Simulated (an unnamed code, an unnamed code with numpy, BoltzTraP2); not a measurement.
# Carriers in BeTe, part 2 of 2

Wanted: the gap, valleys, effective masses and constant-relaxation-time transport of BeTe.

unnamed code; DFT PBE, scalar-relativistic, plane waves, PAW.

So far, gap on the ground-state mesh (eV): step 2 (a first look on a coarse mesh) 1.86; step 3 (relaxing the structure) 2.03; step 5 (band mesh and path) 2.03; step 6 (curvature at the band edges) 2.03.

The database entry behind the starting cell differs from later determinations by our own check (an axis about 1.5 % short against later determinations), so it need not match the best structure at ambient conditions.

### Step 7. Transport from the interpolated bands (continued)

Density of states against energy, zero at the valence-band maximum; read off at these points:

```csv
energy (eV),density of states (states/eV/cell)
-1.50,1.46
-1.25,1.45
-1.00,1.01
-0.75,0.663
-0.50,0.465
-0.25,0.290
0.00,0.013
0.25,0
0.50,0
0.75,0
1.00,0
1.25,0
1.50,0
1.75,0
2.00,0
2.25,0.192
2.50,0.368
2.75,0.583
3.00,0.795
3.25,1.28
3.50,2.04
```

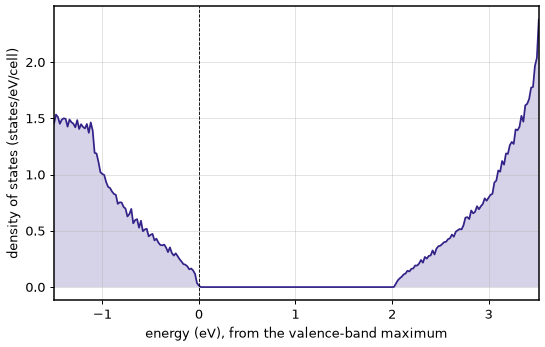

Density of states against energy.

Settings: bands on 20×20×20 points, 1607 star functions (5 a point), sums on 120×120×120; no shift of the gap.

The thermal density-of-states mass of electrons, 1.1 mₑ, agrees with 1.0 mₑ from the curvature and the valley count.

### Step 8. BoltzTraP2

BoltzTraP2 reads the same dense bands, as an independent check.

This step: DFT PBE, scalar-relativistic, plane waves, PAW; rigid bands, constant relaxation time (BoltzTraP2 26.3.1).

Started as:

```sh
$ btp2 -vv -n 2 interpolate -m 3 -e -0.11 -E 0.11 boltztrap.boltztrap
$ btp2 -vv -n 2 integrate interpolation.bt2 200:900:200
```

It took 6 s on 2 threads of Arm Neoverse V2, shared host; peak memory 0.42 GiB; 6.4 s of CPU time.

Resolved: 1.6 or more steps of the interpolation mesh to the thermal or Fermi wavevector, and some 400 points in the thermal shell; interpolated between the rows of .condtens and .halltens to the stated doping; x, y and z agree. Transport, by row, the first 40 of 48 rows:

```csv
T (K),"doping (cm^-3, + holes)",mu - E_VBM (eV),S x (uV/K),sigma/tau x (1/(Ω m s)),kappa_e/tau x (W/(m K s)),"R_H xyz, B along z (cm³/C)",resolved by the mesh
200,-1.00e21,2.338,-30.2,6.38e19,2.67e14,-0.00382,no
200,-3.00e20,2.176,-51.6,2.06e19,8.90e13,-0.0161,no
200,-1.00e20,2.099,-97,7.20e18,2.87e13,-0.052,no
200,-3.00e19,2.052,-160.4,2.16e18,9.09e12,-0.176,no
200,-1.00e19,2.025,-249,7.46e17,2.64e12,-0.513,no
200,-1.00e18,1.982,-449.8,7.32e16,2.39e11,-5.28,no
200,1.00e18,0.0496,504.9,6.26e16,2.67e11,6.1,no
200,1.00e19,0.0067,310.3,6.54e17,2.70e12,0.596,no
200,3.00e19,-0.018,223.8,2.08e18,7.81e12,0.19,no
200,1.00e20,-0.0539,124.8,7.59e18,2.54e13,0.0496,no
200,3.00e20,-0.112,61.1,1.90e19,1.01e14,0.0194,no
200,1.00e21,-0.2499,39.9,5.60e19,3.01e14,0.00501,no
400,-1.00e21,2.333,-48.2,6.01e19,5.60e14,-0.00415,no
400,-3.00e20,2.169,-92.6,1.98e19,1.72e14,-0.0164,no
400,-1.00e20,2.084,-158.4,6.88e18,5.54e13,-0.0517,no
400,-3.00e19,2.024,-249.1,2.10e18,1.62e13,-0.174,no
400,-1.00e19,1.981,-339.6,7.05e17,5.30e12,-0.523,no
400,-1.00e18,1.899,-536.4,7.07e16,5.24e11,-5.23,no
400,1.00e18,0.1401,582.5,6.91e16,4.63e11,5.4,no
400,1.00e19,0.0591,384.5,6.94e17,4.67e12,0.537,no
400,3.00e19,0.0178,290.6,2.09e18,1.42e13,0.177,no
400,1.00e20,-0.0352,190.1,6.98e18,5.00e13,0.0522,no
400,3.00e20,-0.1048,111.9,2.00e19,1.63e14,0.0171,no
400,1.00e21,-0.2455,57.9,5.95e19,5.71e14,0.0049,no
600,-1.00e21,2.327,-71.3,5.94e19,8.22e14,-0.00411,yes
600,-3.00e20,2.156,-130.1,1.94e19,2.44e14,-0.016,no
600,-1.00e20,2.061,-206.1,6.69e18,7.90e13,-0.0502,yes
600,-3.00e19,1.984,-302.2,2.04e18,2.33e13,-0.17,yes
600,-1.00e19,1.923,-394.6,6.82e17,7.71e12,-0.511,yes
600,-1.00e18,1.801,-591.9,6.83e16,7.66e11,-5.11,yes
600,1.00e18,0.2451,628.3,6.77e16,6.86e11,5.23,yes
600,1.00e19,0.1248,430.2,6.77e17,6.90e12,0.522,yes
600,3.00e19,0.0652,336.2,2.03e18,2.09e13,0.173,yes
600,1.00e20,-0.0066,235.3,6.72e18,7.17e13,0.0515,yes
600,3.00e20,-0.0902,150.3,1.96e19,2.26e14,0.0168,no
600,1.00e21,-0.2386,80.4,5.98e19,7.88e14,0.00488,yes
800,-1.00e21,2.317,-94.2,5.88e19,1.07e15,-0.00402,yes
800,-3.00e20,2.138,-162.2,1.90e19,3.14e14,-0.0155,no
800,-1.00e20,2.029,-243.4,6.52e18,1.02e14,-0.0486,yes
800,-3.00e19,1.934,-341.9,1.98e18,3.04e13,-0.164,yes
```

Where its mesh resolves the carriers it lies within 1 µV/K of the own sums, in the mean over directions.

### Step 9. Summary of results

```yaml
gap: 2.028 eV, indirect
valence_band_maximum: Γ
conduction_band_minimum: X
electron_masses_m: 0.258, 0.258, 1.88
electron_valleys: 3
hole_masses_along_100_from_the_top_branch_down_m: 0.354, 0.354, 0.198
hole_masses_along_111_from_the_top_branch_down_m: 0.838, 0.838, 0.12
seebeck_coefficient_at_300_k_n_type_1e19_cm_minus3_x_y_z: -303, -303, -303 µV/K
seebeck_coefficient_at_300_k_p_type_1e19_cm_minus3_x_y_z: 349, 349, 349 µV/K
```

BeTe has an indirect gap of 2.03 eV at this level, from Γ to X, with conductivity masses of 0.36 mₑ (from the curvature) for electrons and 0.41 mₑ (thermal average) for holes. The conduction valley is strongly anisotropic: its heaviest mass is 7.3 times its lightest. The valence top is 3-fold degenerate, so holes have several branches whose masses depend on direction. Spin–orbit coupling, left out here, would split a branch off, which lowers the hole density of states and the p-type Seebeck coefficient. At 1e20 cm⁻³ and 300 K the power factor over τ is larger for holes, by a factor of 1.6; equal relaxation times are assumed, which favours heavy bands. BoltzTraP2 and the finer own interpolation differ by 0 µV/K in the median over 10 shared points, 1 at most. Between 1e17 and 1e18 cm⁻³ the Seebeck coefficient of holes falls by 198 µV/K, the (k/e) ln 10 = 198 µV/K a decade of a non-degenerate gas. The Lorenz number goes from 1.84 there (1.86 for one parabolic band at constant τ) to 2.37 at 1e21 cm⁻³, near the degenerate limit of 2.44, in 1e-8 V²/K². Semilocal functionals usually give gaps that are too small, and light masses that are too light along with them. Spin–orbit coupling is left out, which can shift and split bands of the heavier elements.

Calculation against experiment:

```
                 quantity  measured              PBE
   lattice constant a (Å)     5.627   5.664 (+0.7 %)
band gap (least gap) (eV)       2.7  2.03 (-0.67 eV)
```

Measured values from arxiv:cond-mat/9712266 (1997).

**Verdict.** The lattice constant a is off by +0.7 %: good agreement. The band gap is off by -0.67 eV. Local and semilocal functionals usually give gaps below the measured ones. Spin-orbit coupling, left out here, can change the gap with such heavy elements. Zero-point and thermal motion shift the measured gap. The grades are ours: good and fair within 0.7 and 1.5 % for the lattice constant a. Zero-point motion and thermal expansion are not in the computed lattice constants. As a rule both would widen the computed cell, so the excess over experiment is if anything larger than shown.

[Launcher and loader lines and one remark on files are left out of these logs.]

[Logs are printed without paths, hosts, clocks, repeated set-up lines and the standing remarks that a program may print on its own settings, such as how far it seeks lower states.]

[Hosts, paths, dates, database ids (printed as entryN), source tags and the programs' standing remarks are cut or masked in the printed files.]
